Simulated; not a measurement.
# Quasiparticle gap of KSrYWO6 (F-43m)

Aim: the quasiparticle gap of KSrYWO6 (F-43m), starting from HSE06.

Calculated with the unnamed code; HSE06, then G0W0 on it, plane waves, PAW.

## Step 1: Starting point

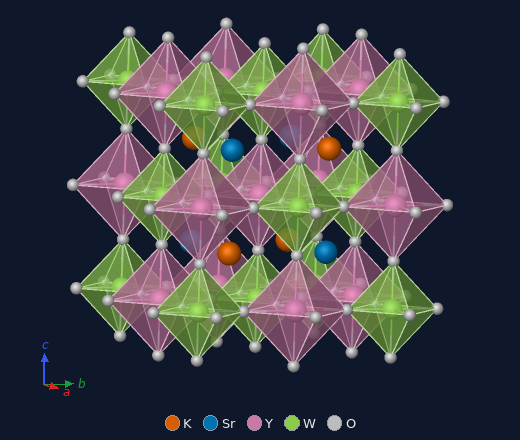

Start, viewed slightly off an axis; potassium orange, strontium blue, yttrium pink, tungsten green, oxygen light grey. This picture shows the conventional cell, with its axes. Some periodic images of atoms are drawn too.

The cell and positions are those that the Materials Project relaxed with its own functionals (PBE, PBE+U or r2SCAN), kept fixed. Spin-orbit coupling is left out unless a step names it.

## Step 2: HSE06 levels on the mesh and at the corners of the zone

HSE06 mixes in a quarter of exact exchange at short range. Exchange couples all pairs of k points, which makes a full band path dear, so levels are read on the mesh and at chosen points.

This step: DFT, HSE06, plane waves, PAW; PAW set soft_1.

File input.yaml:

```yaml
crystal:
  lattice:
    - [0.0, 4.19349146, 4.19349146]
    - [4.19349146, 0.0, 4.19349146]
    - [4.19349146, 4.19349146, 0.0]
  atoms:
    - { symbol: K, position: [0.25, 0.25, 0.25] }
    - { symbol: Sr, position: [0.75, 0.75, 0.75] }
    - { symbol: "Y", position: [0.5, 0.5, 0.5] }
    - { symbol: W, position: [0.0, 0.0, 0.0] }
    - { symbol: O, position: [0.76724227, 0.23275773, 0.23275773] }
    - { symbol: O, position: [0.23275773, 0.76724227, 0.76724227] }
    - { symbol: O, position: [0.76724227, 0.76724227, 0.23275773] }
    - { symbol: O, position: [0.23275773, 0.23275773, 0.76724227] }
    - { symbol: O, position: [0.23275773, 0.76724227, 0.23275773] }
    - { symbol: O, position: [0.76724227, 0.23275773, 0.76724227] }
kpoints:
  mp_grid: { grid: [4, 4, 4] }
  band_path:
    path:
      - [0.0, 0.0, 0.0]
      - [-0.5, -0.5, 0.0]
      - [-0.375, -0.375, 0.25]
      - [-0.375, 0.0, 0.375]
      - [0.0, 0.0, 0.5]
      - [-0.5, -0.25, 0.25]
      - [-0.2, -0.2, 0.0]
    npoints: 1
hamiltonian:
  xc: hse06
  pseudopotentials: { kind: paw, paw: { folder: soft_1 } }
scf:
  occupations: { method: fixed }
  n_extra_bands: 7
output:
  eigenvalues: true
```

Started as:

```bash
> dft run input.yaml --threads 2 --pin off --max-ram 92160MiB --backend cuda --events-out ev --progress --plain --runs-dir out --devices 1 --max-vram 13GiB
```

Numbers of over 12 decimals in the logs are rounded to 6 here.

Output:

```text
scf.n_extra_bands = 7 over 40 filled bands (N_el = 80.0): the run solves 47 bands
GPUs: using 1 of 1 available (devices: 1).
Engine: dft, x86_64-unknown-linux-gnu
Pseudopotentials: kind: paw
Pseudopotential: K, paw, valence charge 9, recommended cutoff 420 eV (normal), soft_1/K.paw
Pseudopotential: Sr, paw, valence charge 10, recommended cutoff 420 eV (normal), soft_1/Sr.paw
Pseudopotential: Y, paw, valence charge 11, recommended cutoff 420 eV (normal), soft_1/Y.paw
Pseudopotential: W, paw, valence charge 14, recommended cutoff 420 eV (normal), soft_1/W.paw
Pseudopotential: O, paw, valence charge 6, recommended cutoff 420 eV (normal), soft_1/O.paw
Functional definition: HSE06
  parameter a = 0.25
  parameter omega = 0.11/bohr
  exchange = pbe_x - a*pbe_x_sr(omega) + a*exact_x_sr(omega)
  correlation = pbe_c
davidson cushion auto → on  (no smearing: the cushion is to keep the highest requested band from converging to the state above it; pin scf.eigensolver.cushion to override)
device memory: the entry about to start is reckoned to put 1.8 GiB on a device that reports 52.7 GiB free (of which the cap on the GPU budget leaves the run 13.0 GiB)
GPU FFT provider: cuFFT
GPU libraries: cuBLAS 13.8.2, cuFFT 12.4.0, cuSOLVER 12.3.4
Crystal: 10 atoms, lattice volume = 147.488 Å³
Basis set: ecut = 420 eV, 2891 PW (Γ)
Bands: 47, of which v1, the nominal top of the filled ones, is band 40 counted from 1 (39 counted from 0)
Symmetry: 24 space group operations
Space group: F-43m (ITA 216), of the structure as read, at distance tolerance 5.3e-5 Å
k-points: 8 of 64 (time reversal used)
Non-local potential: K, projectors of the file, l = 0: 3, l = 1: 2, l = 2: 2
Non-local potential: Sr, projectors of the file, l = 0: 3, l = 1: 2, l = 2: 2
Non-local potential: Y, projectors of the file, l = 0: 3, l = 1: 2, l = 2: 2, l = 3: 1
Non-local potential: W, projectors of the file, l = 0: 3, l = 1: 2, l = 2: 2, l = 3: 1
Non-local potential: O, projectors of the file, l = 0: 2, l = 1: 2, l = 2: 1
PAW form: soft (Blöchl's): semilocal exchange-correlation on the pseudo side does not see the compensation charge
PAW frozen core: K, regenerated for the run's functional, and the local potential with it (the file was generated under x = pbe(κ = 0.804, μ = 0.219515), c = pbe(β = 0.066725))
PAW frozen core: Sr, regenerated for the run's functional, and the local potential with it (the file was generated under x = pbe(κ = 0.804, μ = 0.219515), c = pbe(β = 0.066725))
PAW frozen core: Y, regenerated for the run's functional, and the local potential with it (the file was generated under x = pbe(κ = 0.804, μ = 0.219515), c = pbe(β = 0.066725))
PAW frozen core: W, regenerated for the run's functional, and the local potential with it (the file was generated under x = pbe(κ = 0.804, μ = 0.219515), c = pbe(β = 0.066725))
PAW frozen core: O, regenerated for the run's functional, and the local potential with it (the file was generated under x = pbe(κ = 0.804, μ = 0.219515), c = pbe(β = 0.066725))
PAW one-centre angular grid: K, 110 points (default); XC on 64 Gauss nodes
PAW one-centre angular grid: Sr, 110 points (default); XC on 64 Gauss nodes
PAW one-centre angular grid: Y, 590 points (default); XC on 64 Gauss nodes
PAW one-centre angular grid: W, 590 points (default); XC on 64 Gauss nodes
PAW one-centre angular grid: O, 110 points (default); XC on 96 Gauss nodes
Initial density: superposition of atomic densities (chi_scale 0.1, normalization cell, long waves kept (reshape's long-wave potential 0.02 eV rms))
Initial wavefunctions: pseudopotential atomic-orbital guess
GPU buffer pool allocated for 64000 grid points (all kernels)
GPU transforms: local potential and band sums: pruned to the plane-wave sphere, on 40×40×40
Functional: x = pbe(κ = 0.804, μ = 0.219515), c = pbe(β = 0.066725), warm-up for x = pbe(κ = 0.804, μ = 0.219515) + 0.25 (exact − pbe) at short range (hse, ω = 0.207870 Å⁻¹), c = pbe(β = 0.066725); HSE06 as pw.x's `hse` composes it (authors' and Libxc's form: `xc: wpbeh`)
SCF iter   1: F=—  HF=-22740.109603 eV  |F-HF|=—  |Δ(HF+E_count)|=         —  Δρ=8.15e-2  dr2=2.65e1  ethr=1.00e-1  ⟨swp⟩=7.5  Hψ=1188  notcnv=0
preconditioner: auto → none  [insulator: Δε(μ)=3.215 eV  Ē_g=14.161 eV  n_scr=26 (ndim 8)  ℏωp=24.8 eV  f_vac=0.000]
SCF iter   2: F=—  HF=-22739.482971 eV  |F-HF|=—  |Δ(HF+E_count)|=   6.27e-1  Δρ=9.75e-2  dr2=3.57e1  ethr=3.31e-2  ⟨swp⟩=5.8  Hψ=1162  notcnv=0
iter 3 solved again at ethr=1.35e-3 eV; its pass at ethr=3.31e-2 eV (dr2=1.08e0 eV) is discarded
SCF iter   3: F=—  HF=-22733.648302 eV  |F-HF|=—  |Δ(HF+E_count)|=    5.83e0  Δρ=2.61e-2  dr2=1.08e0  ethr=1.35e-3  ⟨swp⟩=4.9  Hψ=1812  notcnv=0
SCF iter   4: F=—  HF=-22733.532502 eV  |F-HF|=—  |Δ(HF+E_count)|=   1.16e-1  Δρ=1.34e-2  dr2=1.17e-1  ethr=1.35e-3  ⟨swp⟩=3.2  Hψ=899  notcnv=0
SCF iter   5: F=—  HF=-22733.589098 eV  |F-HF|=—  |Δ(HF+E_count)|=   5.66e-2  Δρ=5.92e-3  dr2=6.44e-2  ethr=1.46e-4  ⟨swp⟩=4.4  Hψ=1118  notcnv=0  defer=2
SCF iter   6: F=—  HF=-22733.581024 eV  |F-HF|=—  |Δ(HF+E_count)|=   8.07e-3  Δρ=1.20e-3  dr2=9.24e-4  ethr=8.05e-5  ⟨swp⟩=3.5  Hψ=897  notcnv=0
SCF iter   7: F=-22733.582261 eV  HF=-22733.582322 eV  |F-HF|=6.12e-5  |Δ(HF+E_count)|=   1.30e-3  Δρ=2.87e-4  dr2=1.30e-4  ethr=1.15e-6  ⟨swp⟩=4.9  Hψ=1268  notcnv=0
SCF 1 stopped early in 7 iterations: F = -22733.582261 eV  dr2 = 1.30e-4
  greatest PAW one-centre occupation: 1.000 electrons in one spin orbital (limit 2), on the W atom at site 3 (counted from 0), in its partial waves of l = 0
device memory: the entry about to start is reckoned to put 2.3 GiB on a device that reports 52.6 GiB free (of which the cap on the GPU budget leaves the run 13.0 GiB)
GPU FFT provider: cuFFT
GPU libraries: cuBLAS 13.8.2, cuFFT 12.4.0, cuSOLVER 12.3.4
Initial density: handed on by an earlier stage of this run
Initial wavefunctions: those handed on with the density
GPU buffer pool allocated for 64000 grid points (all kernels)
GPU transforms: local potential and band sums: pruned to the plane-wave sphere, on 40×40×40
Functional: x = pbe(κ = 0.804, μ = 0.219515) + 0.25 (exact − pbe) at short range (hse, ω = 0.207870 Å⁻¹), c = pbe(β = 0.066725); HSE06 as pw.x's `hse` composes it (authors' and Libxc's form: `xc: wpbeh`)
Exchange kernel: α = 0.2500, screened, ω = 0.2079 Å⁻¹, Wigner–Seitz truncation, v(0) = 1046.5791 eV·Å³, q-mesh 4×4×4, nearest image of the exchange supercell L = 23.72 Å, pair-density grid 24×24×24, without the augmentation charges, whose exchange is taken in its separable form by FFT convolution over the k-point mesh (sized by the pseudopotential files, 36×36×36 at the most), smooth part of the exact exchange by density-matrix convolution in up to 4.73 GiB of GPU memory as planned if the GPU has room (build and FFT work areas not counted)
Frozen-core exchange: fock
SCF iter   1: F=—  HF=-22738.887911 eV  |F-HF|=—  |Δ(HF+E_count)|=         —  Δρ=1.26e-2  dr2=4.10e-1  ethr=1.63e-6  ⟨swp⟩=8.1  Hψ=2077  notcnv=0
preconditioner: auto → none  [insulator: Δε(μ)=4.168 eV  Ē_g=15.702 eV  n_scr=26 (ndim 8)  ℏωp=24.8 eV  f_vac=0.015]
SCF iter   2: F=—  HF=-22738.799847 eV  |F-HF|=—  |Δ(HF+E_count)|=   8.81e-2  Δρ=5.73e-3  dr2=8.92e-2  ethr=1.63e-6  ⟨swp⟩=5.4  Hψ=1549  notcnv=0
[...]
SCF iter   6: F=—  HF=-22738.811937 eV  |F-HF|=—  |Δ(HF+E_count)|=   1.87e-4  Δρ=2.88e-4  dr2=2.82e-4  ethr=1.25e-6  ⟨swp⟩=2.0  Hψ=832  notcnv=0
SCF iter   7: F=—  HF=-22738.811889 eV  |F-HF|=—  |Δ(HF+E_count)|=   4.76e-5  Δρ=9.64e-5  dr2=5.28e-5  ethr=2.97e-7  ⟨swp⟩=3.8  Hψ=903  notcnv=0
SCF iter   8: F=—  HF=-22738.812084 eV  |F-HF|=—  |Δ(HF+E_count)|=   1.95e-4  Δρ=2.70e-4  dr2=1.86e-4  ethr=2.85e-8  ⟨swp⟩=5.2  Hψ=1131  notcnv=0
SCF iter   9: F=-22738.812034 eV  HF=-22738.812041 eV  |F-HF|=7.89e-6  |Δ(HF+E_count)|=   4.28e-5  Δρ=5.53e-5  dr2=1.02e-5  ethr=2.85e-8  ⟨swp⟩=4.0  Hψ=1125  notcnv=0
SCF 2 stopped early in 9 iterations: F = -22738.812034 eV  dr2 = 1.02e-5
hybrid outer 1: dexx = +4.021e-2 eV, tail = 7.27e-5 eV
GPU FFT provider: cuFFT
GPU libraries: cuBLAS 13.8.2, cuFFT 12.4.0, cuSOLVER 12.3.4
GPU buffer pool allocated for 64000 grid points (all kernels)
GPU transforms: local potential and band sums: pruned to the plane-wave sphere, on 40×40×40
Exchange kernel: α = 0.2500, screened, ω = 0.2079 Å⁻¹, Wigner–Seitz truncation, v(0) = 1046.5791 eV·Å³, q-mesh 4×4×4, nearest image of the exchange supercell L = 23.72 Å, pair-density grid 24×24×24, without the augmentation charges, whose exchange is taken in its separable form by FFT convolution over the k-point mesh (sized by the pseudopotential files, 36×36×36 at the most), smooth part of the exact exchange by density-matrix convolution in up to 4.73 GiB of GPU memory as planned if the GPU has room (build and FFT work areas not counted)
Frozen-core exchange: fock
SCF iter   1: F=—  HF=-22738.811713 eV  |F-HF|=—  |Δ(HF+E_count)|=         —  Δρ=6.73e-5  dr2=3.65e-6  ethr=4.54e-7  ⟨swp⟩=4.2  Hψ=920  notcnv=0
preconditioner: auto → none  [insulator: Δε(μ)=3.790 eV  Ē_g=15.552 eV  n_scr=26 (ndim 8)  ℏωp=24.8 eV  f_vac=0.017]
SCF iter   2: F=—  HF=-22738.811713 eV  |F-HF|=—  |Δ(HF+E_count)|=   2.66e-7  Δρ=3.37e-5  dr2=1.87e-6  ethr=4.28e-9  ⟨swp⟩=4.6  Hψ=1246  notcnv=0
iter 3 solved again at ethr=7.30e-11 eV; its pass at ethr=2.07e-9 eV (dr2=5.84e-8 eV) is discarded
SCF iter   3: F=—  HF=-22738.811713 eV  |F-HF|=—  |Δ(HF+E_count)|=   3.25e-7  Δρ=7.09e-6  dr2=1.53e-7  ethr=7.30e-11  ⟨swp⟩=3.4  Hψ=1863  notcnv=0
SCF iter   4: F=—  HF=-22738.811714 eV  |F-HF|=—  |Δ(HF+E_count)|=   1.39e-6  Δρ=7.84e-6  dr2=1.59e-7  ethr=6.75e-11  ⟨swp⟩=7.2  Hψ=1438  notcnv=0  defer=4
SCF iter   5: F=-22738.811714 eV  HF=-22738.811714 eV  |F-HF|=2.29e-9  |Δ(HF+E_count)|=   3.76e-8  Δρ=1.40e-6  dr2=4.12e-9  ethr=6.75e-11  ⟨swp⟩=3.8  Hψ=1040  notcnv=0
SCF 3 converged in 5 iterations: F = -22738.811714 eV  dr2 = 4.12e-9
hybrid outer 2: dexx = +1.512e-6 eV, tail = 2.85e-8 eV, Δε = 5.77e-3 eV (about 1.20e-4 eV left of the loop's levels)
device memory: the entry about to start is reckoned to put 1.0 GiB on a device that reports 59.0 GiB free (of which the cap on the GPU budget leaves the run 13.0 GiB)
NSCF: frozen V_eff on 7 k-points
hybrid SCF converged: 2 outer / 14 inner (+7 warm-up), last move |dexx| = 1.51e-6 eV, tail = 2.85e-8 eV
Stability not checked: this state was not tested for a lower state beside it, because the functional holds exact exchange (a hybrid, or Hartree-Fock), whose exchange loop this test does not read (fock_operator; see scf.lower_state_search)
Free energy (F): -22738.811714 eV
Frozen-core exchange: fock
Harris-Foulkes:  -22738.811714 eV  (|F-HF|=2.29e-9)
Internal energy: -22738.811714 eV  (E = F + TS)
E sigma→0 (E₀):  -22738.811714 eV
Fermi energy:    6.730732 eV
--- Per-component energies (eV) ---
  E_band       = -672.228422
  E_kinetic    = 2230.326048
  E_local      = -4911.797452  (includes V_loc(G=0)·N_el)
  E_nonlocal   = 550.992672
  E_hartree    = 1723.736824
  E_xc         = -949.136869
  E_vxc        = -1038.940729  (∫ρ·V_xc dr)
  E_exx        = -230.940398  (= α·E_x^exact, valence–valence)
  E_paw        = -15851.483868  (= ΣΔE_a)
  E_vpaw       = -488.408482  (= ΣTr[D̂ρ^β])
  E_aug_tail   = 0.004685  (compensation charges beyond the density's cutoff)
  E_ewald      = -5296.536313
  E_core_change = -3.977043  (= ΣΔE_core)
  E_smearing   = -0.000000  (= −TS)
  E_closure    = -0.000000  (closes the sum)
  Σ components = -22738.811714   (vs F -22738.811714, Δ=-3.64e-12)
--- Band table (eV; the first three rows and the last of 8) ---
  k-point 0: bands = [... 36 lower, 6.1207, 6.7307, 6.7307, 6.7307, 10.5588, 10.5588, 10.5588, 13.1164, ... 3 higher]
  k-point 1: bands = [... 36 lower, 5.8319, 6.4794, 6.4794, 6.5931, 10.9464, 11.0569, 11.0569, 13.8871, ... 3 higher]
  k-point 2: bands = [... 36 lower, 5.9661, 6.1884, 6.1884, 6.3938, 11.3612, 11.5376, 11.5376, 14.3775, ... 3 higher]
  k-point 7: bands = [... 36 lower, 5.6112, 5.6168, 6.2294, 6.3460, 11.3550, 11.3577, 11.9955, 14.8330, ... 3 higher]
```

It took 34 s on 1 × NVIDIA H100 80GB HBM3 (shared by 6 runs) with 2 threads of AMD EPYC 7R13 (Zen 3), shared host; peak memory 1.4 GiB.

Numbers from this step:

```yaml
gap: 3.791 eV
valence_top_at: Γ
conduction_bottom_at: X
least_direct_gap: 3.825 eV
exact_exchange_fraction: 0.25
```

The gap is indirect, with the least direct gap 0.03 eV higher.

(Continued in part 2 of 2.)

[Paths, hosts, dates, memory and timing lines, banners, echoed tables and standing remarks are left out of the program output.]

[Logs are printed without paths, hosts, clocks, repeated set-up lines and the standing remarks that a program may print on its own settings, such as how far it seeks lower states.]

[Runs of the session that timed out or met a known fault of the program may be left out.]

[Cells called generated may have been cut or substituted from an entry of the Crystallography Open Database or the Materials Project.]

[Hosts, paths, dates, database ids (printed as entryN), source tags and the programs' standing remarks are cut or masked in the printed files.]
